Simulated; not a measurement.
# Unfolded bands of ScPt₃

ScPt₃ in the cubic space group Pm3̄m, with a = 3.958 Å. Its primitive cell is four times as large as that of a simpler lattice with one atom a cell, if the elements that take turns on its sites are counted as one. Left: every level that holds over 1.5 % of a small-cell state at that k, drawn alike. Right: the same levels with an area in proportion to that share. Calculated with the LDA functional (a plane-wave cutoff of 420 eV and 8 × 8 × 8 k-points). Zero is the Fermi level. Labels are those of the small cell's zone, taken as ideal.

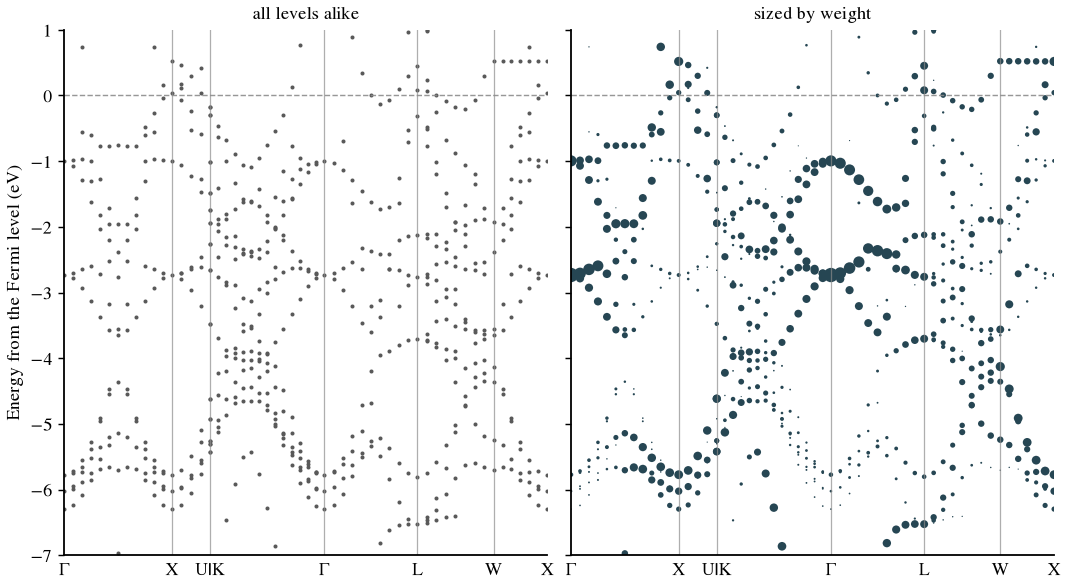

Between −5.0 eV and the Fermi level, 27 % of the weight lies in levels that hold at least 0.8 of a state (levels at one energy counted together), and 39 % in levels under half. Some bands run through, others break up into pieces. Deeper bands aren't counted, and may be mixed less or more.

**Why are some of the bands faint?** The true cell is four times as large, so four wave vectors of the small cell fold onto one, and the order mixes their states. A state's shares over them add up to one. A state that is faint here has its weight at the others.

At this cell the functional itself gives a pressure of −6 GPa. Spin–orbit coupling is left out; with Pt it would split and shift some states.

The run (SCF, states at listed k-points, bands and DOS, LDA, ScPt3, 4 atoms, k-mesh 8×8×8, cutoff 420 eV, dense mesh 12×12×12) took 10 s on 2 threads of Arm Neoverse V2, shared host.
